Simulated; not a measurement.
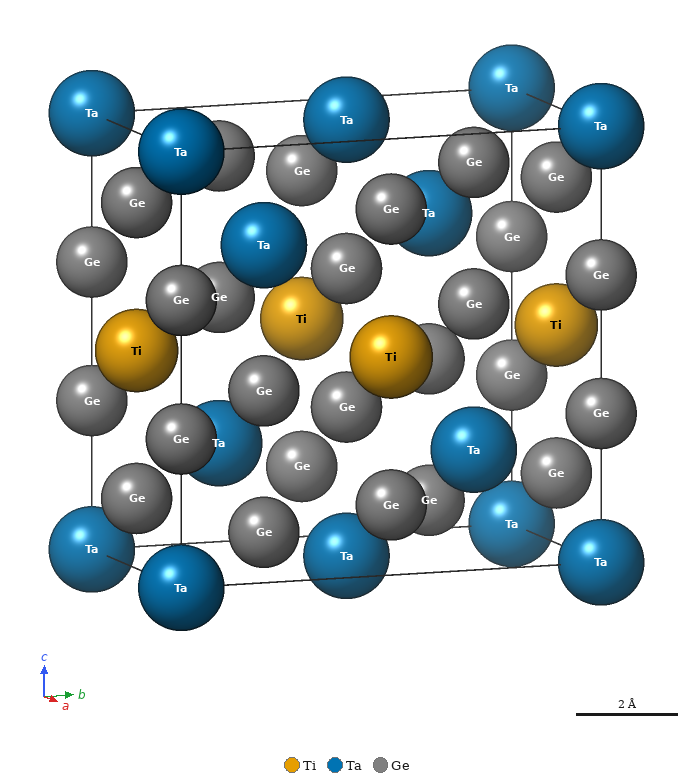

The input geometry (spheres-only view of the cell 2 times as large as that of the calculation, set on its symmetry axes, seen slightly off an axis). An atom can appear more than once, as a periodic image.

**Geometry relaxation, with input and output: Ta$_{3}$TiGe$_{8}$ (part 1 of 3)**

- system: Ta$_{3}$TiGe$_{8}$ (C222, 12 atoms in the cell)
- method: DFT PBE, scalar-relativistic, plane waves, PAW, no spin polarisation

The structure was made by a generator, so it may or may not be a known phase.

## What the program printed
```
band count auto-derived: 100 (N_el = 163.0; filled up to band 82; 98 by the electrons, moments and atoms)
Engine: dft, aarch64-unknown-linux-gnu
Pseudopotentials: kind: paw
Pseudopotential: Ti, paw, valence charge 12, recommended cutoff 420 eV (normal), Ti.paw
Pseudopotential: Ta, paw, valence charge 13, recommended cutoff 420 eV (normal), Ta.paw
Pseudopotential: Ge, paw, valence charge 14, recommended cutoff 420 eV (normal), Ge.paw
Functional definition: PBE
  parameter kappa = 0.804
  parameter beta = 0.06672455060314922
  exchange = pbe_x(kappa = kappa, mu = beta*pi^2/3)
  correlation = pbe_c(beta = beta)
Crystal: 12 atoms, lattice volume = 196.870 Å³
Basis set: ecut = 420 eV, 3855 PW (Γ), exchange–correlation on 72×72×120 points (8 copies of the dense FFT grid, shifted against one another)
Bands: 100, of which v1, the nominal top of the filled ones, is band 82 counted from 1 (81 counted from 0)
Symmetry: 4 space group operations
Space group: C222 (ITA 21), of the structure as read, at distance tolerance 5.8e-5 Å
k-points: 63 of 256 (time reversal used)
Non-local potential: Ti, projectors of the file, l = 0: 3, l = 1: 2, l = 2: 3, l = 3: 1
Non-local potential: Ta, projectors of the file, l = 0: 3, l = 1: 2, l = 2: 2, l = 3: 1
Non-local potential: Ge, projectors of the file, l = 0: 2, l = 1: 2, l = 2: 3, l = 3: 1
PAW form: soft (Blöchl's): semilocal exchange-correlation on the pseudo side does not see the compensation charge
PAW one-centre angular grid: Ti, 590 points (default); XC on 64 Gauss nodes
PAW one-centre angular grid: Ta, 590 points (default); XC on 64 Gauss nodes
PAW one-centre angular grid: Ge, 590 points (default); XC on 64 Gauss nodes
Initial density: superposition of atomic densities (neutral atoms: chi_scale 0, normalization atom), corrected by the library's trained network
Initial wavefunctions: pseudopotential atomic-orbital guess
Functional: x = pbe(κ = 0.804, μ = 0.2195149727645171), c = pbe(β = 0.06672455060314922)
SCF iter   1: F=—  HF=-66659.380453 eV  |F-HF|=—  |Δ(HF+E_count)|=         —  Δρ=4.41e-3  dr2=6.43e-2  ethr=1.77e-3  ⟨swp⟩=5.6  Hψ=25288  notcnv=0
preconditioner: auto → Kerker (q_TF=auto, 2.644 Å⁻¹)  [metal: Δε(μ)=0.006 eV  Ē_g=19.471 eV  σ=0.150 eV  W_gap=0.01  n_scr=66 (ndim 8)  ℏωp=30.3 eV  f_vac=0.000  D(μ)=4.78/eV (n_scr^D=34)]
SCF iter   2: F=—  HF=-66659.380424 eV  |F-HF|=—  |Δ(HF+E_count)|=   2.91e-5  Δρ=2.46e-3  dr2=2.15e-2  ethr=3.94e-5  ⟨swp⟩=1.0  Hψ=7245  notcnv=0
SCF iter   3: F=—  HF=-66659.380499 eV  |F-HF|=—  |Δ(HF+E_count)|=   7.46e-5  Δρ=2.68e-4  dr2=3.66e-4  ethr=1.32e-5  ⟨swp⟩=1.4  Hψ=6350  notcnv=0
SCF iter   4: F=—  HF=-66659.380473 eV  |F-HF|=—  |Δ(HF+E_count)|=   2.57e-5  Δρ=1.02e-4  dr2=3.69e-5  ethr=2.24e-7  ⟨swp⟩=2.0  Hψ=10027  notcnv=0
SCF iter   5: F=—  HF=-66659.380283 eV  |F-HF|=—  |Δ(HF+E_count)|=   1.90e-4  Δρ=4.81e-5  dr2=9.32e-6  ethr=2.26e-8  ⟨swp⟩=2.0  Hψ=10393  notcnv=0
SCF iter   6: F=—  HF=-66659.380282 eV  |F-HF|=—  |Δ(HF+E_count)|=   1.15e-6  Δρ=1.21e-5  dr2=1.32e-6  ethr=5.72e-9  ⟨swp⟩=2.1  Hψ=8606  notcnv=0
SCF iter   7: F=-66659.380282 eV  HF=-66659.380282 eV  |F-HF|=4.82e-8  |Δ(HF+E_count)|=   8.07e-8  Δρ=3.28e-6  dr2=6.40e-8  ethr=6.13e-11  ⟨swp⟩=3.4  Hψ=20414  notcnv=0
SCF 1 converged in 7 iterations: F = -66659.380282 eV  dr2 = 6.40e-8
  greatest PAW one-centre occupation: 0.999 electrons in one spin orbital (limit 2), on the Ta atom at site 3 (counted from 0), in its partial waves of l = 0
relax step   1: F+E_penalty+E_count = -66659.38028184 eV  Δ(F+E_penalty+E_count) = +0.000e0 eV  max|allowed force component| = 4.005e-2 eV/Å  Δτ_max = 0.0000 Å  P = +0.210 GPa  Ω = 196.870 Å³  (7 SCF iters, dr2 threshold 1.00e-7 eV, accepted)
Crystal: 12 atoms, lattice volume = 197.075 Å³
Basis set: ecut = 420 eV, 3863 PW (Γ), exchange–correlation on 72×72×120 points (8 copies of the dense FFT grid, shifted against one another)
Initial density: handed on by an earlier stage of this run
Initial wavefunctions: those handed on with the density
iter 1 solved again at ethr=1.88e-6 eV; its pass at ethr=3.10e-3 eV (dr2=3.06e-3 eV) is discarded
SCF iter   1: F=—  HF=-66659.382359 eV  |F-HF|=—  |Δ(HF+E_count)|=         —  Δρ=8.05e-4  dr2=3.30e-3  ethr=1.88e-6  ⟨swp⟩=2.0  Hψ=25788  notcnv=0
preconditioner: auto → Kerker (q_TF=auto, 2.643 Å⁻¹)  [metal: Δε(μ)=0.005 eV  Ē_g=19.478 eV  σ=0.150 eV  W_gap=0.01  n_scr=66 (ndim 8)  ℏωp=30.3 eV  f_vac=0.000  D(μ)=4.84/eV (n_scr^D=34)]
SCF iter   2: F=—  HF=-66659.382051 eV  |F-HF|=—  |Δ(HF+E_count)|=   3.08e-4  Δρ=4.81e-4  dr2=1.54e-3  ethr=1.88e-6  ⟨swp⟩=1.0  Hψ=6300  notcnv=0
SCF iter   3: F=—  HF=-66659.381814 eV  |F-HF|=—  |Δ(HF+E_count)|=   2.36e-4  Δρ=8.60e-5  dr2=6.94e-5  ethr=9.44e-7  ⟨swp⟩=2.0  Hψ=7008  notcnv=0
SCF iter   4: F=—  HF=-66659.381630 eV  |F-HF|=—  |Δ(HF+E_count)|=   1.84e-4  Δρ=4.25e-5  dr2=6.39e-6  ethr=4.26e-8  ⟨swp⟩=2.0  Hψ=10426  notcnv=0
SCF iter   5: F=—  HF=-66659.381626 eV  |F-HF|=—  |Δ(HF+E_count)|=   3.71e-6  Δρ=1.75e-5  dr2=1.10e-6  ethr=3.92e-9  ⟨swp⟩=2.0  Hψ=10427  notcnv=0
SCF iter   6: F=-66659.381626 eV  HF=-66659.381626 eV  |F-HF|=7.22e-8  |Δ(HF+E_count)|=   1.39e-7  Δρ=4.51e-6  dr2=8.91e-8  ethr=3.41e-10  ⟨swp⟩=5.2  Hψ=20605  notcnv=0
SCF 2 converged in 6 iterations: F = -66659.381626 eV  dr2 = 8.91e-8
relax step   2: F+E_penalty+E_count = -66659.38162613 eV  Δ(F+E_penalty+E_count) = -1.344e-3 eV  max|allowed force component| = 2.442e-2 eV/Å  Δτ_max = 0.0067 Å  P = -0.028 GPa  Ω = 197.075 Å³  energy of the carried Pulay correction = -5.895e-5 eV  (6 SCF iters, dr2 threshold 5.56e-7 eV, accepted)
Crystal: 12 atoms, lattice volume = 197.178 Å³
Basis set: ecut = 420 eV, 3867 PW (Γ), exchange–correlation on 72×72×120 points (8 copies of the dense FFT grid, shifted against one another)
iter 1 solved again at ethr=2.77e-7 eV; its pass at ethr=3.10e-3 eV (dr2=4.52e-4 eV) is discarded
SCF iter   1: F=—  HF=-66659.381945 eV  |F-HF|=—  |Δ(HF+E_count)|=         —  Δρ=3.29e-4  dr2=4.83e-4  ethr=2.77e-7  ⟨swp⟩=2.0  Hψ=25091  notcnv=0
preconditioner: auto → Kerker (q_TF=auto, 2.643 Å⁻¹)  [metal: Δε(μ)=0.003 eV  Ē_g=19.474 eV  σ=0.150 eV  W_gap=0.01  n_scr=66 (ndim 8)  ℏωp=30.3 eV  f_vac=0.000  D(μ)=4.84/eV (n_scr^D=34)]
SCF iter   2: F=—  HF=-66659.381916 eV  |F-HF|=—  |Δ(HF+E_count)|=   2.87e-5  Δρ=1.91e-4  dr2=2.19e-4  ethr=2.77e-7  ⟨swp⟩=1.0  Hψ=6300  notcnv=0
SCF iter   3: F=—  HF=-66659.381897 eV  |F-HF|=—  |Δ(HF+E_count)|=   1.92e-5  Δρ=3.00e-5  dr2=8.95e-6  ethr=1.34e-7  ⟨swp⟩=2.0  Hψ=6880  notcnv=0
SCF iter   4: F=—  HF=-66659.381723 eV  |F-HF|=—  |Δ(HF+E_count)|=   1.74e-4  Δρ=1.54e-5  dr2=7.61e-7  ethr=5.49e-9  ⟨swp⟩=2.0  Hψ=10438  notcnv=0
SCF iter   5: F=—  HF=-66659.381722 eV  |F-HF|=—  |Δ(HF+E_count)|=   4.50e-7  Δρ=6.21e-6  dr2=1.20e-7  ethr=4.67e-10  ⟨swp⟩=2.0  Hψ=10441  notcnv=0
SCF iter   6: F=-66659.381722 eV  HF=-66659.381722 eV  |F-HF|=4.92e-9  |Δ(HF+E_count)|=   1.17e-8  Δρ=1.68e-6  dr2=8.36e-9  ethr=6.66e-11  ⟨swp⟩=4.2  Hψ=17857  notcnv=0
SCF 3 converged in 6 iterations: F = -66659.381722 eV  dr2 = 8.36e-9
relax step   3: F+E_penalty+E_count = -66659.38172213 eV  Δ(F+E_penalty+E_count) = -9.600e-5 eV  max|allowed force component| = 1.555e-2 eV/Å  Δτ_max = 0.0043 Å  P = -0.086 GPa  Ω = 197.178 Å³  energy of the carried Pulay correction = -8.845e-5 eV  (6 SCF iters, dr2 threshold 1.09e-7 eV, accepted)
Crystal: 12 atoms, lattice volume = 197.063 Å³
iter 1 solved again at ethr=4.39e-8 eV; its pass at ethr=3.10e-3 eV (dr2=7.16e-5 eV) is discarded
SCF iter   1: F=—  HF=-66659.382111 eV  |F-HF|=—  |Δ(HF+E_count)|=         —  Δρ=1.50e-4  dr2=7.96e-5  ethr=4.39e-8  ⟨swp⟩=2.0  Hψ=25084  notcnv=0
preconditioner: auto → Kerker (q_TF=auto, 2.643 Å⁻¹)  [metal: Δε(μ)=0.001 eV  Ē_g=19.479 eV  σ=0.150 eV  W_gap=0.00  n_scr=66 (ndim 8)  ℏωp=30.3 eV  f_vac=0.000  D(μ)=4.83/eV (n_scr^D=34)]
SCF iter   2: F=—  HF=-66659.382032 eV  |F-HF|=—  |Δ(HF+E_count)|=   7.87e-5  Δρ=8.84e-5  dr2=3.73e-5  ethr=4.39e-8  ⟨swp⟩=1.0  Hψ=6300  notcnv=0
SCF iter   3: F=—  HF=-66659.382027 eV  |F-HF|=—  |Δ(HF+E_count)|=   5.12e-6  Δρ=1.44e-5  dr2=1.80e-6  ethr=2.29e-8  ⟨swp⟩=2.0  Hψ=7192  notcnv=0
SCF iter   4: F=—  HF=-66659.382027 eV  |F-HF|=—  |Δ(HF+E_count)|=   2.22e-7  Δρ=7.83e-6  dr2=2.60e-7  ethr=1.10e-9  ⟨swp⟩=2.0  Hψ=10427  notcnv=0
iter 5 did not close the SCF: its close was put off for the readings that it lacked (scf_convergence_deferred on its scf_iter line)
SCF iter   5: F=-66659.382027 eV  HF=-66659.382027 eV  |F-HF|=8.15e-9  |Δ(HF+E_count)|=   8.92e-8  Δρ=2.82e-6  dr2=1.79e-8  ethr=1.60e-10  ⟨swp⟩=2.0  Hψ=10451  notcnv=0
SCF iter   6: F=-66659.382027 eV  HF=-66659.382027 eV  |F-HF|=1.34e-9  |Δ(HF+E_count)|=  6.69e-10  Δρ=6.62e-7  dr2=1.85e-9  ethr=1.10e-11  ⟨swp⟩=1.8  Hψ=15598  notcnv=0
SCF 4 converged in 6 iterations: F = -66659.382027 eV  dr2 = 1.85e-9
relax step   4: F+E_penalty+E_count = -66659.38202700 eV  Δ(F+E_penalty+E_count) = -3.049e-4 eV  max|allowed force component| = 2.059e-3 eV/Å  Δτ_max = 0.0021 Å  P = +0.000 GPa  Ω = 197.063 Å³  energy of the carried Pulay correction = -5.550e-5 eV  (6 SCF iters, dr2 threshold 1.16e-7 eV, accepted)
Crystal: 12 atoms, lattice volume = 197.068 Å³
iter 1 solved again at ethr=6.92e-10 eV; its pass at ethr=3.10e-3 eV (dr2=1.13e-6 eV) is discarded
SCF iter   1: F=—  HF=-66659.382101 eV  |F-HF|=—  |Δ(HF+E_count)|=         —  Δρ=1.93e-5  dr2=1.22e-6  ethr=6.92e-10  ⟨swp⟩=2.0  Hψ=25096  notcnv=0
SCF iter   2: F=—  HF=-66659.382029 eV  |F-HF|=—  |Δ(HF+E_count)|=   7.24e-5  Δρ=1.13e-5  dr2=5.10e-7  ethr=6.92e-10  ⟨swp⟩=1.3  Hψ=6335  notcnv=0
SCF iter   3: F=—  HF=-66659.382029 eV  |F-HF|=—  |Δ(HF+E_count)|=   9.23e-8  Δρ=1.85e-6  dr2=1.72e-8  ethr=3.13e-10  ⟨swp⟩=2.0  Hψ=7013  notcnv=0
SCF iter   4: F=—  HF=-66659.382029 eV  |F-HF|=—  |Δ(HF+E_count)|=   2.81e-9  Δρ=6.94e-7  dr2=1.53e-9  ethr=1.05e-11  ⟨swp⟩=2.0  Hψ=10205  notcnv=0
iter 5 did not close the SCF: its close was put off for the readings that it lacked (scf_convergence_deferred on its scf_iter line)
SCF iter   5: F=-66659.382029 eV  HF=-66659.382029 eV  |F-HF|=3.93e-10  |Δ(HF+E_count)|=  7.57e-10  Δρ=3.06e-7  dr2=4.52e-10  ethr=1.00e-12  ⟨swp⟩=2.0  Hψ=10217  notcnv=0
SCF iter   6: F=-66659.382029 eV  HF=-66659.382029 eV  |F-HF|=4.37e-11  |Δ(HF+E_count)|=  8.73e-11  Δρ=1.09e-7  dr2=7.87e-11  ethr=1.00e-12  ⟨swp⟩=2.8  Hψ=18161  notcnv=0
SCF 5 converged in 6 iterations: F = -66659.382029 eV  dr2 = 7.87e-11
relax step   5: F+E_penalty+E_count = -66659.38202850 eV  Δ(F+E_penalty+E_count) = -1.503e-6 eV  max|allowed force component| = 9.216e-4 eV/Å  Δτ_max = 0.0003 Å  P = -0.001 GPa  Ω = 197.068 Å³  energy of the carried Pulay correction = -5.696e-5 eV  (6 SCF iters, dr2 threshold 5.82e-10 eV, accepted)
Initial wavefunctions: pseudopotential atomic-orbital guess (no wavefunctions were taken with the density)
iter 1 solved again at ethr=1.19e-8 eV; its pass at ethr=3.10e-3 eV (dr2=1.93e-5 eV) is discarded
SCF iter   1: F=—  HF=-66659.381972 eV  |F-HF|=—  |Δ(HF+E_count)|=         —  Δρ=2.22e-4  dr2=2.00e-6  ethr=1.19e-8  ⟨swp⟩=3.0  Hψ=43460  notcnv=0
SCF iter   2: F=—  HF=-66659.382006 eV  |F-HF|=—  |Δ(HF+E_count)|=   3.41e-5  Δρ=1.13e-4  dr2=5.15e-7  ethr=1.23e-9  ⟨swp⟩=1.0  Hψ=6301  notcnv=0
SCF iter   3: F=—  HF=-66659.382075 eV  |F-HF|=—  |Δ(HF+E_count)|=   6.90e-5  Δρ=5.46e-7  dr2=2.46e-10  ethr=3.16e-10  ⟨swp⟩=1.0  Hψ=6300  notcnv=0
SCF iter   4: F=—  HF=-66659.382075 eV  |F-HF|=—  |Δ(HF+E_count)|=  5.97e-10  Δρ=2.13e-7  dr2=5.46e-11  ethr=1.00e-12  ⟨swp⟩=2.0  Hψ=10410  notcnv=0
SCF iter   5: F=—  HF=-66659.382075 eV  |F-HF|=—  |Δ(HF+E_count)|=  4.37e-11  Δρ=1.03e-7  dr2=1.65e-11  ethr=1.00e-12  ⟨swp⟩=1.0  Hψ=6300  notcnv=0
iter 6 did not close the SCF: its close was put off for the readings that it lacked (scf_convergence_deferred on its scf_iter line)
SCF iter   6: F=-66659.382075 eV  HF=-66659.382075 eV  |F-HF|=0.00e0  |Δ(HF+E_count)|=  1.46e-11  Δρ=1.73e-8  dr2=1.76e-12  ethr=1.00e-12  ⟨swp⟩=1.0  Hψ=6300  notcnv=0
iter 7 did not close the SCF: its close was put off for the readings that it lacked (scf_convergence_deferred on its scf_iter line)
SCF iter   7: F=-66659.382075 eV  HF=-66659.382075 eV  |F-HF|=2.91e-11  |Δ(HF+E_count)|=  2.91e-11  Δρ=8.53e-9  dr2=3.38e-13  ethr=1.00e-12  ⟨swp⟩=1.0  Hψ=6300  notcnv=0
iter 8 did not close the SCF: its close was put off for the readings that it lacked (scf_convergence_deferred on its scf_iter line)
SCF iter   8: F=-66659.382075 eV  HF=-66659.382075 eV  |F-HF|=1.46e-11  |Δ(HF+E_count)|=  2.91e-11  Δρ=2.71e-9  dr2=4.82e-14  ethr=1.00e-12  ⟨swp⟩=1.0  Hψ=6300  notcnv=0
iter 9 did not close the SCF: its close was put off for the readings that it lacked (scf_convergence_deferred on its scf_iter line)
SCF iter   9: F=-66659.382075 eV  HF=-66659.382075 eV  |F-HF|=0.00e0  |Δ(HF+E_count)|=    0.00e0  Δρ=6.45e-10  dr2=1.65e-15  ethr=1.00e-12  ⟨swp⟩=1.0  Hψ=6300  notcnv=0
SCF iter  10: F=-66659.382075 eV  HF=-66659.382075 eV  |F-HF|=2.91e-11  |Δ(HF+E_count)|=  1.46e-11  Δρ=1.52e-10  dr2=8.20e-17  ethr=1.00e-12  ⟨swp⟩=2.0  Hψ=13445  notcnv=0
SCF 6 converged in 10 iterations: F = -66659.382075 eV  dr2 = 8.20e-17
```

Run time: the PBE cell relaxation behind this (12 atoms in its input) needed 5.3 min of wall time on 4 threads of Arm Neoverse V2, with a peak memory of 1.3 GiB. Launch command: `dft run input.yaml --threads 4 --pin off --max-ram 8192MiB --backend cpu --events-out ev --progress --plain --runs-dir out`. The host was shared, so the time is rough. The program was a development build.
